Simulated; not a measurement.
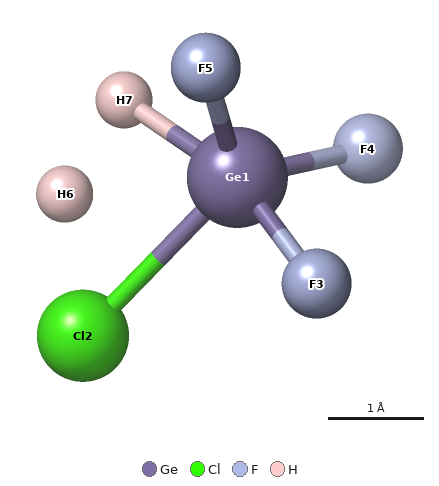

Figure 1. The input geometry (ball-and-stick view, seen at a tilt; atoms are numbered from 1 in the order of the input). Sticks mark near contacts.

# GeH2ClF3: geometry relaxation

System: GeH2ClF3.
Method: RKS PBE0-D4/def2-SVP.

The input holds or restrains some coordinates. Figures and captions count atoms from 1; the log counts them from 0 in places.

The program's output
```
Functional definition: PBE0
  name "PBE0"
  cite "Adamo & Barone, J. Chem. Phys. 110, 6158 (1999) doi:10.1063/1.478522"
  cite "Perdew, Burke & Ernzerhof, Phys. Rev. Lett. 77, 3865 (1996) doi:10.1103/PhysRevLett.77.3865"
  parent pbe
  parameter a = 0.25
  parameter kappa = 0.804
  parameter beta = 0.06672455060314922
  exchange = (1 - a)*pbe_x(kappa = kappa, mu = beta*pi^2/3) + a*exact_x
  correlation = pbe_c(beta = beta)
1035 factors; integrals over basis functions are off by at most 2.6e-4 eV
mean field evaluation 1: about -77183.5522 eV, gradient 5.4e1 eV
mean field evaluation 2: about -77173.5900 eV, gradient 9.7e1 eV
mean field evaluation 4: about -77188.2022 eV, gradient 3.7e0 eV
mean field evaluation 8: about -77188.2423 eV, gradient 1.8e-1 eV
mean field evaluation 16: about -77188.2424 eV, gradient 3.2e-5 eV
mean field -77188.24239362 eV, -2836.6155878956 hartree, gradient 3.1e-5 eV, S^2 0.000000; 0 other end points of the search recorded, 0 dependent functions left out
the calculation of the forces begins
reference -77188.24241520 eV, -2836.6155886889 hartree; 39, 39 occupied and 63, 63 virtual orbitals, 1035 factors
relax step   1: F+E_penalty+E_count = -77188.37013233 eV  Δ(F+E_penalty+E_count) = +0.000e0 eV  max|allowed force component| = 1.145e0 eV/Å  Δτ_max = 0.0000 Å  (28 SCF iters, accepted)
  distance Ge 0 - H 6 held at 1.862332 Å   reaction = +2.0304e-1 eV/Å
  distance Cl 1 - H 5 held at 1.642944 Å   reaction = +1.0118e0 eV/Å
  distance Ge 0 - Cl 1 held at 2.414237 Å   reaction = -2.8118e-1 eV/Å
  distance H 5 - H 6 held at 1.178293 Å   reaction = +1.0941e0 eV/Å
these checks for a lower state are left out or cut short: starts, cluster_reference, orbital_swaps, neighbouring_geometries, increment
1035 factors; integrals over basis functions are off by at most 2.8e-4 eV
mean field -77188.45160856 eV, -2836.6232764028 hartree, gradient 1.5e-5 eV, S^2 0.000000; 0 other end points of the search recorded, 0 dependent functions left out
the calculation of the forces begins
reference -77188.45162996 eV, -2836.6232771895 hartree; 39, 39 occupied and 63, 63 virtual orbitals, 1035 factors
relax step   2: F+E_penalty+E_count = -77188.57877560 eV  Δ(F+E_penalty+E_count) = -2.086e-1 eV  max|allowed force component| = 6.293e-1 eV/Å  Δτ_max = 0.2029 Å  (30 SCF iters, accepted)
  distance Ge 0 - H 6 held at 1.862332 Å   reaction = +2.3588e-1 eV/Å
  distance Cl 1 - H 5 held at 1.642944 Å   reaction = +7.1306e-1 eV/Å
  distance Ge 0 - Cl 1 held at 2.414237 Å   reaction = +1.8697e-1 eV/Å
  distance H 5 - H 6 held at 1.178293 Å   reaction = +1.5049e0 eV/Å
these checks for a lower state are left out or cut short: starts, cluster_reference, orbital_swaps, neighbouring_geometries, increment
1035 factors; integrals over basis functions are off by at most 2.9e-4 eV
mean field evaluation 32: about -77188.4762 eV, gradient 2.2e-5 eV
mean field -77188.47624022 eV, -2836.6241815996 hartree, gradient 2.2e-5 eV, S^2 0.000000; 0 other end points of the search recorded, 0 dependent functions left out
the calculation of the forces begins
reference -77188.47626167 eV, -2836.6241823880 hartree; 39, 39 occupied and 63, 63 virtual orbitals, 1035 factors
relax step   3: F+E_penalty+E_count = -77188.60355276 eV  Δ(F+E_penalty+E_count) = -2.478e-2 eV  max|allowed force component| = 1.272e-1 eV/Å  Δτ_max = 0.0717 Å  (29 SCF iters, accepted)
  distance Ge 0 - H 6 held at 1.862332 Å   reaction = +3.1998e-1 eV/Å
  distance Cl 1 - H 5 held at 1.642944 Å   reaction = +2.6522e-1 eV/Å
  distance Ge 0 - Cl 1 held at 2.414237 Å   reaction = +6.0655e-1 eV/Å
  distance H 5 - H 6 held at 1.178293 Å   reaction = +1.7274e0 eV/Å
these checks for a lower state are left out or cut short: starts, cluster_reference, orbital_swaps, neighbouring_geometries, increment
1035 factors; integrals over basis functions are off by at most 3.0e-4 eV
mean field -77188.48142154 eV, -2836.6243720098 hartree, gradient 1.4e-5 eV, S^2 0.000000; 0 other end points of the search recorded, 0 dependent functions left out
the calculation of the forces begins
reference -77188.48144302 eV, -2836.6243727992 hartree; 39, 39 occupied and 63, 63 virtual orbitals, 1035 factors
relax step   4: F+E_penalty+E_count = -77188.60889866 eV  Δ(F+E_penalty+E_count) = -5.346e-3 eV  max|allowed force component| = 3.978e-2 eV/Å  Δτ_max = 0.0320 Å  (30 SCF iters, accepted)
```

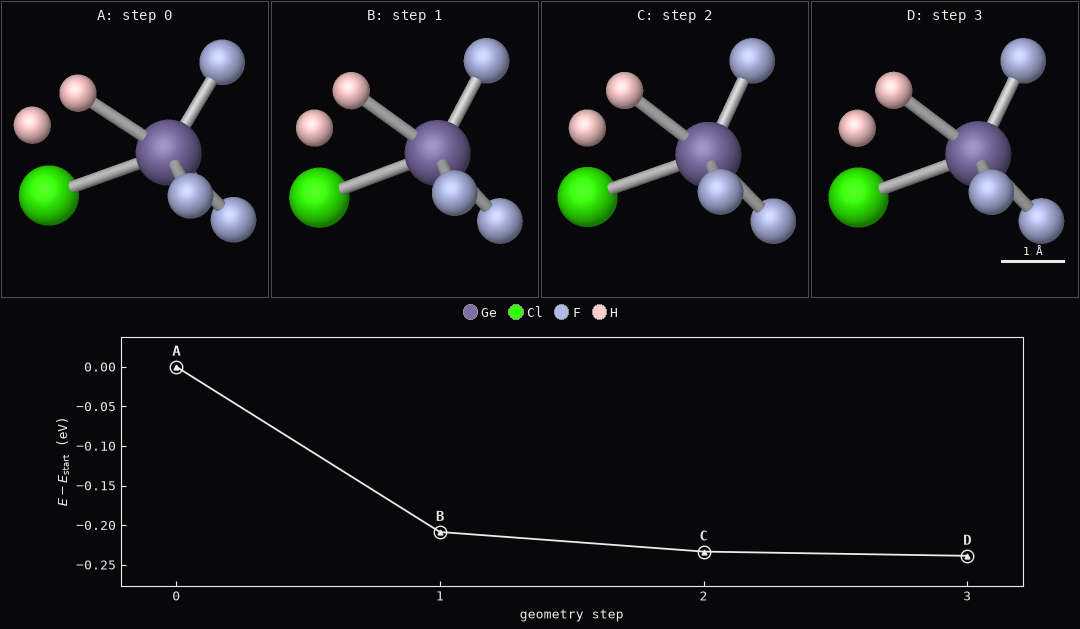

Figure 2. Frames of the restrained relaxation (ball-and-stick view, seen at a tilt) above the curves, on which the letters mark them (the first geometry is step 0 here and step 1 in the log).

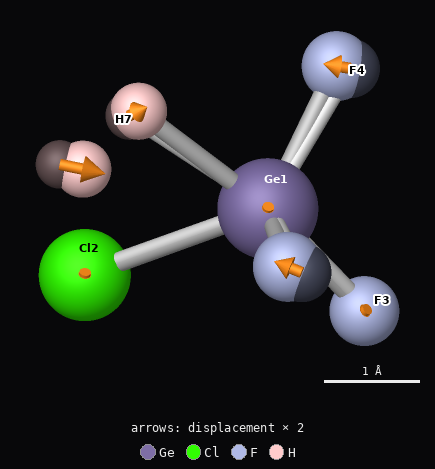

Figure 3. Start (faint) and end (solid) with the displacements as orange arrows, magnified 2 times (ball-and-stick view, seen at a tilt). The two geometries are laid on each other by the best rigid fit. The atom that moves furthest after the best rigid fit is H6 (0.25 Å). By element the largest moves are H 0.25 Å, F 0.16 Å, Cl 0.05 Å, Ge 0.04 Å. Distances before and after: Ge1–F4 1.751 → 1.716 Å, Ge1–F3 1.736 → 1.718 Å. Among the angles that change: F4–Ge1–H7 93.0° → 85.5°, F3–Ge1–F4 95.1° → 100.3°, Cl2–Ge1–H7 72.8° → 77.8°. Over 3 geometry steps the energy falls by 0.239 eV. The largest force component goes from 1.1 to 0.04 eV/Å. (Atoms are counted from 1 in the order of the input.)

```
  distance Ge 0 - H 6 held at 1.862332 Å   reaction = +3.5720e-1 eV/Å
  distance Cl 1 - H 5 held at 1.642944 Å   reaction = +3.6099e-1 eV/Å
  distance Ge 0 - Cl 1 held at 2.414237 Å   reaction = +5.8527e-1 eV/Å
  distance H 5 - H 6 held at 1.178293 Å   reaction = +1.6439e0 eV/Å
1035 factors; integrals over basis functions are off by at most 3.0e-4 eV
mean field -77188.48142154 eV, -2836.6243720098 hartree, gradient 1.4e-5 eV, S^2 0.000000; 1 other end points of the search recorded, 0 dependent functions left out
the calculation of the forces begins
reference -77188.48144302 eV, -2836.6243727992 hartree; 39, 39 occupied and 63, 63 virtual orbitals, 1035 factors
Total energy: -77188.60892015 eV, -2836.6290574971 hartree
Atom 0 at    -0.339346     0.334059    -0.035876 Å, force     0.492261    -0.512465    -0.061382 eV/Å
Atom 1 at     0.876468    -1.267591    -1.371933 Å, force    -0.273736     0.473589     0.685349 eV/Å
Atom 2 at    -1.222021     0.869021    -1.409273 Å, force     0.027423    -0.021643     0.039784 eV/Å
Atom 3 at    -1.620123    -0.252828     0.943140 Å, force     0.020573    -0.000924    -0.039697 eV/Å
Atom 4 at     0.432321     1.800197     0.411699 Å, force    -0.006268    -0.032643    -0.034321 eV/Å
Atom 5 at     1.086687    -1.030139     0.240113 Å, force    -0.457242     0.744471     1.025038 eV/Å
Atom 6 at     0.786014    -0.452718     1.222229 Å, force     0.196989    -0.650384    -1.614771 eV/Å
Dipole moment:     0.373384    -0.334728     0.144852 e Å
```

Trajectory as extended XYZ (Å, eV, eV/Å), 4 frames, from step=1 to step=4
```
7
Properties=species:S:1:pos:R:3:forces:R:3 step=1 energy=-77188.37013
Ge   -0.3378    0.3473    0.0035   -0.3274   0.4000   0.2828
Cl    0.8761   -1.2605   -1.3269    0.0576   0.1753   0.8041
F    -1.2405    0.9001   -1.3724    0.3938  -0.3718   0.1003
F    -1.7421   -0.1753    0.9103    1.0891   0.0754  -0.2301
F     0.3387    1.9219    0.3731   -0.0849  -1.1450   0.0733
H     1.2609   -1.2027    0.2693   -1.0470   1.0189  -0.1746
H     0.8447   -0.5308    1.1432   -0.0811  -0.1527  -0.8558
7
Properties=species:S:1:pos:R:3:forces:R:3 step=2 energy=-77188.57878
Ge   -0.3291    0.3311   -0.0116    0.0056   0.0078  -0.0139
Cl    0.8657   -1.2622   -1.3764   -0.1319   0.3833   0.8850
F    -1.2043    0.8531   -1.4105    0.1940  -0.1247   0.2759
F    -1.6660   -0.2260    0.9414    0.5745   0.1005  -0.2292
F     0.4011    1.8479    0.4092   -0.1398  -0.6293  -0.0536
H     1.1165   -1.0643    0.2352   -0.5105   0.7038   0.6251
H     0.8161   -0.4795    1.2130    0.0081  -0.4414  -1.4893
7
Properties=species:S:1:pos:R:3:forces:R:3 step=3 energy=-77188.60355
Ge   -0.3410    0.3323   -0.0523    0.4734  -0.4851  -0.0111
Cl    0.8880   -1.2791   -1.3644   -0.3648   0.5418   0.5789
F    -1.2436    0.8924   -1.4059    0.1272  -0.1085   0.0913
F    -1.6069   -0.2629    0.9423   -0.0110   0.0049  -0.0928
F     0.4413    1.7886    0.4124   -0.0253  -0.0220  -0.0919
H     1.0870   -1.0282    0.2470   -0.4902   0.8120   1.1620
H     0.7753   -0.4430    1.2210    0.2907  -0.7431  -1.6363
7
Properties=species:S:1:pos:R:3:forces:R:3 step=4 energy=-77188.60890
Ge   -0.3393    0.3341   -0.0359    0.4923  -0.5125  -0.0614
Cl    0.8765   -1.2676   -1.3719   -0.2737   0.4736   0.6853
F    -1.2220    0.8690   -1.4093    0.0274  -0.0216   0.0398
F    -1.6201   -0.2528    0.9431    0.0206  -0.0009  -0.0397
F     0.4323    1.8002    0.4117   -0.0063  -0.0326  -0.0343
H     1.0867   -1.0301    0.2401   -0.4572   0.7445   1.0250
H     0.7860   -0.4527    1.2222    0.1970  -0.6504  -1.6148
```

The run was set up as follows.

Input file
```yaml
crystal:
  periodic: [false, false, false]
  atoms:
    - {symbol: Ge, position_ang: [-0.337800, 0.347300, 0.003500]}
    - {symbol: Cl, position_ang: [0.876100, -1.260500, -1.326900]}
    - {symbol: F, position_ang: [-1.240500, 0.900100, -1.372400]}
    - {symbol: F, position_ang: [-1.742100, -0.175300, 0.910300]}
    - {symbol: F, position_ang: [0.338700, 1.921900, 0.373100]}
    - {symbol: H, position_ang: [1.260900, -1.202700, 0.269300]}
    - {symbol: H, position_ang: [0.844700, -0.530800, 1.143200]}
basis:
  gaussian: {orbitals: def2-SVP}
hamiltonian: {xc: pbe0, dispersion: d4}
relax: {f_tol: 0.04, max_steps: 150, escape_saddle: false, constraints: [{distance: [0, 6]}, {distance: [1, 5]}, {distance: [0, 1]}, {distance: [5, 6]}]}
```

Launched with:
```bash
dft run in.yaml --threads 8 --pin off --events-out ev --progress --plain --max-ram 19148MiB
```

Key numbers

| quantity | value |
| --- | --- |
| outcome | converged under the restraints of the input |
| total energy | −77188.6089 eV |
| mean-field energy | −77188.4814 eV |
| dispersion energy | −0.1275 eV |
| SCF solution under orbital rotations | stable |
| largest force (length of the vector) at the end, held atoms and coordinates included | 1.752 eV/Å |
| dipole moment | 2.51 D |
| hardware | 8 threads of Intel Xeon, 54 GiB of memory available, shared host |
| wall time | 3.8 s (CPU time 22 s) |
| peak memory | 0.26 GiB |
